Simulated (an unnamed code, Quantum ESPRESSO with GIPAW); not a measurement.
# RbBH4: NMR parameters from first principles

Wanted: NMR shieldings and quadrupolar couplings for each site of RbBH4.

Main program and level: Quantum ESPRESSO with GIPAW 8.0dev (patched build); DFT, PBE, plane-wave PAW (pslibrary 1.0.0 recipes), scalar-relativistic, GIPAW; a patched development version of the program.

**1. The starting structure**

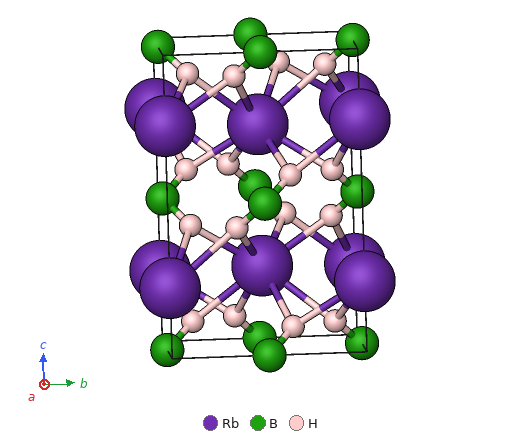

The starting structure, seen slightly off an axis (rubidium purple, boron green, hydrogen pink). This picture shows the conventional cell, with its axes. Some periodic images of atoms are drawn too.

As a file:

```cif
data_structure
_symmetry_space_group_name_H-M 'P 1'
_symmetry_Int_Tables_number 1
_cell_length_a 5.2727
_cell_length_b 5.2727
_cell_length_c 5.2727
_cell_angle_alpha 123.323
_cell_angle_beta 123.323
_cell_angle_gamma 84.335
_cell_volume 97.92
loop_
_atom_site_label
_atom_site_type_symbol
_atom_site_fract_x
_atom_site_fract_y
_atom_site_fract_z
_atom_site_occupancy
Rb1 Rb 0.76710 0.76710 0.00000 1
Rb2 Rb 0.23290 0.23290 0.00000 1
B3 B 0.00000 0.50000 0.50000 1
B4 B 0.50000 0.00000 0.50000 1
H5 H 0.94301 0.71601 0.49068 1
H6 H 0.28399 0.77466 0.22700 1
H7 H 0.22534 0.45234 0.50932 1
H8 H 0.54766 0.05699 0.77300 1
H9 H 0.05699 0.54766 0.77300 1
H10 H 0.71601 0.94301 0.49068 1
H11 H 0.77466 0.28399 0.22700 1
H12 H 0.45234 0.22534 0.50932 1
```

The cell is an entry of the Crystallography Open Database; it need not be the form that is stable at ambient conditions. A first single point, before any relaxation, gave a pressure of 35.1 GPa: the cell is smaller than this functional's rest cell, or its bonds as refined are short, so it may be a high-pressure form.

This structure had its hydrogen atoms relaxed beforehand (DFT, PBE-D3(BJ), plane-wave PAW, default files (PAW set soft_2), scalar-relativistic, the unnamed code), starting from the database entry, since shieldings follow bond lengths closely.

**2. The SCF step**

The shielding is a linear response of the occupied states, which this run provides. It is converged far beyond what an energy needs, since the response uses the wavefunctions themselves. No empty states are asked for: the response is solved without them. The D3 switch adds an energy alone and leaves the states untouched. The mesh has a spacing of 0.30 Å⁻¹ at most. The PAW files were made with ld1.x from the pslibrary 1.0.0 recipes, with GIPAW reconstruction switched on.

File scf.in:

```
&control
  calculation = 'scf'
  prefix = 'x'
  outdir = './tmp/'
  pseudo_dir = './'
/
&system
  ibrav = 0
  nat = 12
  ntyp = 3
  ecutwfc = 55
  ecutrho = 330
  nbnd = 16
  vdw_corr = 'grimme-d3'
  dftd3_version = 4
/
&electrons
  conv_thr = 1.0d-10
  mixing_beta = 0.7
  electron_maxstep = 100
/
ATOMIC_SPECIES
  Rb 85.468 Rb.pbe-spn-kjpaw_psl.1.0.0-gipaw.UPF
  B 10.810 B.pbe-n-kjpaw_psl.1.0.0-gipaw.UPF
  H 1.008 H.pbe-kjpaw_psl.1.0.0-gipaw.UPF
CELL_PARAMETERS angstrom
  -2.50285000 2.50285000 3.90805000
  2.50285000 -2.50285000 3.90805000
  2.50285000 2.50285000 -3.90805000
ATOMIC_POSITIONS crystal
  Rb 0.76710000 0.76710000 0.00000000
  Rb 0.23290000 0.23290000 0.00000000
  B 0.00000000 0.50000000 0.50000000
  B 0.50000000 0.00000000 0.50000000
  H 0.94301500 0.71601474 0.49067932
  H 0.28398526 0.77466457 0.22700026
  H 0.22533543 0.45233568 0.50932068
  H 0.54766432 0.05698500 0.77299974
  H 0.05698500 0.54766432 0.77299974
  H 0.71601474 0.94301500 0.49067932
  H 0.77466457 0.28398526 0.22700026
  H 0.45233568 0.22533543 0.50932068
K_POINTS automatic
  6 6 6 0 0 0
```

The run is started by

```sh
> mpirun -np 4 pw.x -nk 4 -in scf.in > scf.out
```

The program printed:

```text
using ibrav=0 with symmetry is DISCOURAGED, use correct ibrav instead

     bravais-lattice index     =            0
     lattice parameter (alat)  =       9.9640  a.u.
     unit-cell volume          =     660.8248 (a.u.)^3
     number of atoms/cell      =           12
     number of atomic types    =            3
     number of electrons       =        32.00
     number of Kohn-Sham states=           16
     kinetic-energy cutoff     =      55.0000  Ry
     charge density cutoff     =     330.0000  Ry
     scf convergence threshold =      1.0E-10
     mixing beta               =       0.7000
     number of iterations used =            8  plain     mixing
     Exchange-correlation= SLA-PW-PBX-PBC
                           (   1   4   3   4   0   0   0)
[...]
Rb                9.00    85.46800     Rb( 1.00)
     B                 3.00    10.81000     B ( 1.00)
     H                 1.00     1.00800     H ( 1.00)

      8 Sym. Ops. (no inversion) found
[...]
DFT-D3 Dispersion Correction (3-body terms):
       Reference C6 values for interpolation:

         atom   Coordination number   C6
         H          0.912             6.05
         H          0.000            15.18
         B          0.000           214.36
[...]
Rb         0.000         12277.55
         Rb         0.974           952.52

       Values used:

         atom   Coordination number  R0_AB[au]  C6      C8
         Rb        28.144            4.363    952.52 260868.18
         Rb        28.144            4.363    952.52 260868.18
         B         10.838            3.039     56.06   2233.91
[...]
H          3.505            2.062      6.05     73.18
         H          3.505            2.062      6.05     73.18

         Molecular C6 ( Ry / a.u.^6 ) =      8989.56

     number of k points=    30
[...]
Dense  grid:    66963 G-vectors     FFT dimensions: (  60,  60,  60)

     Smooth grid:    36507 G-vectors     FFT dimensions: (  48,  48,  48)

     Check: negative core charge=   -0.000002

     Initial potential from superposition of free atoms

     starting charge      31.9537, renormalised to      32.0000
     Starting wfcs are   32 randomized atomic wfcs

     Self-consistent Calculation

     iteration #  1     ecut=    55.00 Ry     beta= 0.70
     Davidson diagonalization with overlap
     ethr =  1.00E-02,  avg # of iterations =  2.0

     total energy              =    -511.89939542 Ry
     estimated scf accuracy    <       1.38134661 Ry

     iteration #  2     ecut=    55.00 Ry     beta= 0.70
     Davidson diagonalization with overlap
     ethr =  4.32E-03,  avg # of iterations =  2.0

     total energy              =    -512.20225459 Ry
     estimated scf accuracy    <       0.18494612 Ry

     iteration #  3     ecut=    55.00 Ry     beta= 0.70
     Davidson diagonalization with overlap
     ethr =  5.78E-04,  avg # of iterations =  2.0

     total energy              =    -512.23396624 Ry
     estimated scf accuracy    <       0.00220129 Ry

[...]
total energy              =    -512.23465443 Ry
[...]
iteration #  8     ecut=    55.00 Ry     beta= 0.70
     Davidson diagonalization with overlap
     ethr =  7.14E-10,  avg # of iterations =  2.0

     total energy              =    -512.23465444 Ry
     estimated scf accuracy    <       0.00000003 Ry

     iteration #  9     ecut=    55.00 Ry     beta= 0.70
     Davidson diagonalization with overlap
     ethr =  9.69E-11,  avg # of iterations =  2.0

     End of self-consistent calculation
     [one-electron energies left out]

!    total energy              =    -512.23465445 Ry
     total all-electron energy =    -12033.800580 Ry
     estimated scf accuracy    <          4.7E-11 Ry

     The total energy is the sum of the following terms:
     one-electron contribution =      -3.95837783 Ry
     hartree contribution      =      16.94644409 Ry
     xc contribution           =     -51.22167845 Ry
     ewald contribution        =     -99.35111817 Ry
     DFT-D3 Dispersion         =      -0.11186201 Ry
     one-center paw contrib.   =    -374.53806208 Ry

     convergence has been achieved in   9 iterations
[...]
JOB DONE.
```

Wall time 24 s (4 MPI ranks of Arm Neoverse V1, shared host); peak memory 0.7 GiB.

It converged in 9 cycles to an estimated accuracy of 5e-11 Ry, on 30 irreducible k-points.

**3. Magnetic response**

A uniform field breaks periodicity, so gipaw.x applies it as a wave of small q and takes the limit. It solves for the first-order states, builds the induced current and gets the field at each nucleus by Biot–Savart; the PAW spheres add what the smooth waves miss near the nuclei. pawproj makes the reconstruction use the PAW data sets' own projectors.

File nmr.in:

```
&inputgipaw
  job = 'nmr'
  prefix = 'x'
  tmp_dir = './tmp/'
  restart_mode = 'from_scratch'
  verbosity = 'low'
  q_gipaw = 0.01
  spline_ps = .true.
  conv_threshold = 1.0d-14
  use_nmr_macroscopic_shape = .true.
  pawproj(1) = .true.
  pawproj(2) = .true.
  pawproj(3) = .true.
/
```

The run is started by

```sh
> mpirun -np 4 gipaw.x -nk 2 -in nmr.in > nmr.out
```

The program printed:

```text
[banner, memory and clock lines left out]
[a note of our patched build left out]

     Parallelizing q-star over 1 images

     IMPORTANT: XC functional enforced from input :
     Exchange-correlation= PBE
                           (   1   4   3   4   0   0   0)
     Any further DFT definition will be discarded
     Please, verify this is what you really want

     Check: negative core charge=   -0.000002
[...]
projs nearly linearly dependent: l=0  n1,n2= 1, 2  s=  0.99581283
[...]
projs nearly linearly dependent: l=0  n1,n2= 1, 2  s=  0.99968852
[...]
alpha_pv=     49.3508 eV

     spline_ps is .false., expect some extrapolation errors

     q-space interpolation up to    66.00 Rydberg

     GIPAW job: nmr
     NMR macroscopic correction: yes
             0.6667          0.0000          0.0000
             0.0000          0.6667          0.0000
             0.0000          0.0000          0.6667
[...]
Computing the magnetic susceptibility     isolve=0    ethr=  0.1000E-13
     Starting from scratch
     k-point #    1 of    15      pool #  1    cpu time:       1.4
[...]
End of magnetic susceptibility calculation

     f-sum rule (1st term):
           -34.1492         -0.0000         -0.0000
            -0.0000        -34.1492         -0.0000
            -0.0000         -0.0000        -34.1498

     f-sum rule (2nd term):
            -0.0806          0.0000         -0.0000
             0.0000         -0.0806          0.0000
             0.0000          0.0000         -0.0800

     f-sum rule (should be   -34.2298):
           -34.2298         -0.0000         -0.0000
            -0.0000        -34.2298         -0.0000
            -0.0000         -0.0000        -34.2298

[... susceptibilities left out ...]
     Contributions to the NMR chemical shifts: -------------------------------

     Macroscopic shape contribution in ppm:                    8.50
             8.5542          0.0000          0.0000
             0.0000          8.5542          0.0000
             0.0000          0.0000          8.3940

     Core contribution in ppm:

     Atom  1  Rb  pos: (  0.000000 -0.000000  1.137127)  core sigma:        3328.08
     Atom  2  Rb  pos: ( -0.000000  0.000000  0.345244)  core sigma:        3328.08
     Atom  3  B   pos: (  0.474681  0.000000  0.000000)  core sigma:         165.26
     Atom  4  B   pos: (  0.000000  0.474681  0.000000)  core sigma:         165.26
     Atom  5  H   pos: (  0.125163  0.340669  0.865965)  core sigma:           0.00
     Atom  6  H   pos: (  0.340669 -0.125163  0.616407)  core sigma:           0.00
     Atom  7  H   pos: (  0.349517  0.134012  0.124779)  core sigma:           0.00
     Atom  8  H   pos: (  0.134012  0.599844 -0.124779)  core sigma:           0.00
     Atom  9  H   pos: (  0.599844  0.134012 -0.124779)  core sigma:           0.00
     Atom 10  H   pos: (  0.340669  0.125163  0.865965)  core sigma:           0.00
     Atom 11  H   pos: ( -0.125163  0.340669  0.616407)  core sigma:           0.00
     Atom 12  H   pos: (  0.134012  0.349517  0.124779)  core sigma:           0.00

     Bare contribution in ppm:

     Atom  1  Rb  pos: (  0.000000 -0.000000  1.137127)  bare sigma:          94.66
[...]
Atom  2  Rb  pos: ( -0.000000  0.000000  0.345244)  bare sigma:          94.66
[...]
Atom  3  B   pos: (  0.474681  0.000000  0.000000)  bare sigma:         -16.45
[...]
Atom  4  B   pos: (  0.000000  0.474681  0.000000)  bare sigma:         -16.45
[...]
Atom  5  H   pos: (  0.125163  0.340669  0.865965)  bare sigma:          19.61
[...]
Atom  6  H   pos: (  0.340669 -0.125163  0.616407)  bare sigma:          19.61
[...]
Atom  7  H   pos: (  0.349517  0.134012  0.124779)  bare sigma:          19.61
[...]
Atom  8  H   pos: (  0.134012  0.599844 -0.124779)  bare sigma:          19.61
[...]
Atom  9  H   pos: (  0.599844  0.134012 -0.124779)  bare sigma:          19.61
[...]
Atom 10  H   pos: (  0.340669  0.125163  0.865965)  bare sigma:          19.61
[...]
Atom 11  H   pos: ( -0.125163  0.340669  0.616407)  bare sigma:          19.61
[...]
Atom 12  H   pos: (  0.134012  0.349517  0.124779)  bare sigma:          19.61
[...]
Diamagnetic contribution in ppm:

     Atom  1  Rb  pos: (  0.000000 -0.000000  1.137127)  dia sigma:         -16.00
[...]
Atom  2  Rb  pos: ( -0.000000  0.000000  0.345244)  dia sigma:         -16.00
[...]
Atom  3  B   pos: (  0.474681  0.000000  0.000000)  dia sigma:           3.57
[...]
Atom  4  B   pos: (  0.000000  0.474681  0.000000)  dia sigma:           3.57
[...]
Atom  5  H   pos: (  0.125163  0.340669  0.865965)  dia sigma:           1.20
[...]
Atom  6  H   pos: (  0.340669 -0.125163  0.616407)  dia sigma:           1.20
[...]
Atom  7  H   pos: (  0.349517  0.134012  0.124779)  dia sigma:           1.20
[...]
Atom 11  H   pos: ( -0.125163  0.340669  0.616407)  dia sigma:           1.20
[...]
Atom 12  H   pos: (  0.134012  0.349517  0.124779)  dia sigma:           1.20
[...]
Paramagnetic contribution in ppm:

     Atom  1  Rb  pos: (  0.000000 -0.000000  1.137127)  para sigma:       -1285.45
[...]
Atom  2  Rb  pos: ( -0.000000  0.000000  0.345244)  para sigma:       -1285.45
[...]
Atom  3  B   pos: (  0.474681  0.000000  0.000000)  para sigma:         -25.19
[...]
Atom  4  B   pos: (  0.000000  0.474681  0.000000)  para sigma:         -25.19
[...]
Atom  5  H   pos: (  0.125163  0.340669  0.865965)  para sigma:           0.00
[...]
Atom  6  H   pos: (  0.340669 -0.125163  0.616407)  para sigma:           0.00
[...]
Atom  7  H   pos: (  0.349517  0.134012  0.124779)  para sigma:           0.00
[...]
Atom  8  H   pos: (  0.134012  0.599844 -0.124779)  para sigma:           0.00
[...]
Atom  9  H   pos: (  0.599844  0.134012 -0.124779)  para sigma:           0.00
[...]
Atom 10  H   pos: (  0.340669  0.125163  0.865965)  para sigma:           0.00
[...]
Atom 11  H   pos: ( -0.125163  0.340669  0.616407)  para sigma:           0.00
[...]
Atom 12  H   pos: (  0.134012  0.349517  0.124779)  para sigma:           0.00
[...]
Paramagnetic US occ-occ contribution in ppm:

     Atom  1  Rb  pos: (  0.000000 -0.000000  1.137127)  para_oo sigma:           0.03
[...]
Atom  2  Rb  pos: ( -0.000000  0.000000  0.345244)  para_oo sigma:           0.03
[...]
Atom  3  B   pos: (  0.474681  0.000000  0.000000)  para_oo sigma:          -0.01
[...]
Atom  4  B   pos: (  0.000000  0.474681  0.000000)  para_oo sigma:          -0.01
[...]
Atom  5  H   pos: (  0.125163  0.340669  0.865965)  para_oo sigma:           0.00
[...]
Atom  6  H   pos: (  0.340669 -0.125163  0.616407)  para_oo sigma:           0.00
[...]
Atom  7  H   pos: (  0.349517  0.134012  0.124779)  para_oo sigma:           0.00
[...]
Atom  8  H   pos: (  0.134012  0.599844 -0.124779)  para_oo sigma:           0.00
[...]
Atom  9  H   pos: (  0.599844  0.134012 -0.124779)  para_oo sigma:           0.00
[...]
Atom 10  H   pos: (  0.340669  0.125163  0.865965)  para_oo sigma:           0.00
[...]
Atom 11  H   pos: ( -0.125163  0.340669  0.616407)  para_oo sigma:           0.00
[...]
Atom 12  H   pos: (  0.134012  0.349517  0.124779)  para_oo sigma:           0.00
[...]
Paramagnetic US L_R Q_R contribution in ppm:

     Atom  1  Rb  pos: (  0.000000 -0.000000  1.137127)  para_lq sigma:         727.98
[...]
Atom  2  Rb  pos: ( -0.000000  0.000000  0.345244)  para_lq sigma:         727.98
[...]
Atom  3  B   pos: (  0.474681  0.000000  0.000000)  para_lq sigma:          -3.02
[...]
Atom  4  B   pos: (  0.000000  0.474681  0.000000)  para_lq sigma:          -3.02
[...]
Atom  5  H   pos: (  0.125163  0.340669  0.865965)  para_lq sigma:           0.00
[...]
Atom  6  H   pos: (  0.340669 -0.125163  0.616407)  para_lq sigma:           0.00
[...]
Atom  7  H   pos: (  0.349517  0.134012  0.124779)  para_lq sigma:           0.00
[...]
Atom  8  H   pos: (  0.134012  0.599844 -0.124779)  para_lq sigma:           0.00
[...]
Atom  9  H   pos: (  0.599844  0.134012 -0.124779)  para_lq sigma:           0.00
[...]
Atom 10  H   pos: (  0.340669  0.125163  0.865965)  para_lq sigma:           0.00
[...]
Atom 11  H   pos: ( -0.125163  0.340669  0.616407)  para_lq sigma:           0.00
[...]
Atom 12  H   pos: (  0.134012  0.349517  0.124779)  para_lq sigma:           0.00
[...]
Total NMR chemical shifts in ppm: ---------------------------------------
     (adopting the Simpson convention for anisotropy and asymmetry)-----------

     Atom  1  Rb  pos: (  0.000000 -0.000000  1.137127)  Total sigma:        2857.79
          2818.9763        -40.7349          0.0000
           -40.7349       2818.9763          0.0000
             0.0000          0.0000       2935.4181

     Rb      1    anisotropy:   -119.32    eta:    0.9517
[...]
Atom  2  Rb  pos: ( -0.000000  0.000000  0.345244)  Total sigma:        2857.79
[... its tensor is left out ...]
     Atom  3  B   pos: (  0.474681  0.000000  0.000000)  Total sigma:         132.66
           138.0398          0.0000          0.0000
             0.0000        131.1276          0.0000
             0.0000          0.0000        128.8147

     B       3    anisotropy:      8.07    eta:    0.4300
[...]
Atom  4  B   pos: (  0.000000  0.474681  0.000000)  Total sigma:         132.66
[... its tensor is left out ...]
     Atom  5  H   pos: (  0.125163  0.340669  0.865965)  Total sigma:          29.31
            30.6293         -1.0105          1.1379
            -0.6136         29.0538         -0.8185
             1.1421         -1.3505         28.2492

     H       5    anisotropy:      3.48    eta:    0.6400
[...]
Atom  6  H   pos: (  0.340669 -0.125163  0.616407)  Total sigma:          29.31
[... its tensor is left out ...]
     Atom  7  H   pos: (  0.349517  0.134012  0.124779)  Total sigma:          29.31
[... its tensor is left out ...]
     Atom  8  H   pos: (  0.134012  0.599844 -0.124779)  Total sigma:          29.31
[... its tensor is left out ...]
     Atom  9  H   pos: (  0.599844  0.134012 -0.124779)  Total sigma:          29.31
[... its tensor is left out ...]
     Atom 10  H   pos: (  0.340669  0.125163  0.865965)  Total sigma:          29.31
[... its tensor is left out ...]
     Atom 11  H   pos: ( -0.125163  0.340669  0.616407)  Total sigma:          29.31
[... its tensor is left out ...]
     Atom 12  H   pos: (  0.134012  0.349517  0.124779)  Total sigma:          29.31
[... its tensor is left out ...]
```

Wall time 4.8 min (4 MPI ranks); peak memory 0.52 GiB.

The f-sum rule is met to 0 of 34.2 (0 %). Converged shieldings require that this miss be small, but a small miss does not prove them.

From the symmetric part of each tensor, with principal values σ11 ≤ σ22 ≤ σ33: σ_iso is their mean, the span is σ33 − σ11 and the skew 3(σ_iso − σ22)/span. (gipaw.x prints an anisotropy in another convention.)

```
site  atom no.  atoms in cell  σ_iso (ppm)  span (ppm)   skew
  Rb         1              2         2849         157  -0.04
   B         3              2        124.2         9.1   0.53
   H         5              8        20.81        4.14   0.33
```

The printed totals hold a macroscopic shape term of 8.5 ppm, which is taken off the shieldings here and below (some reference lines add a sphere's term back, as they say). It is the term of a spherical sample, from the valence susceptibility, a rough estimate, since the susceptibility converges slowly and lacks part of the PAW terms. Differences within the crystal don't depend on it, but shieldings of different compounds can't be compared to better than a few ppm without it.

In this run the largest span among the lighter atoms is that of B (site symmetry 222), with principal values 120.4, 122.6 and 129.5 ppm.

How the isotropic values are made up (ppm). The core part is that of the free atom's core; bare is the current of the smooth valence states; the last two are what the PAW spheres add to the diamagnetic and the paramagnetic current:

```
site    core   bare  reconstruction, dia  reconstruction, para
  Rb  3328.1   94.7                -16.0                -557.4
   B   165.3  -16.5                  3.6                 -28.2
   H     0.0   19.6                  1.2                   0.0
```

(Part 1 of 2 ends here.)

[Banner, clock, file and message-heading lines were taken out of the pw.x and gipaw.x logs.]

[Logs are printed without paths, hosts, clocks, repeated set-up lines and the standing remarks that a program may print on its own settings, such as how far it seeks lower states.]

[Hosts, paths, dates, database ids (printed as entryN), source tags and the programs' standing remarks are cut or masked in the printed files.]

[Where no reference line passes its bar on scatter, no shift is given, so a measured shift of this compound may stand uncompared.]
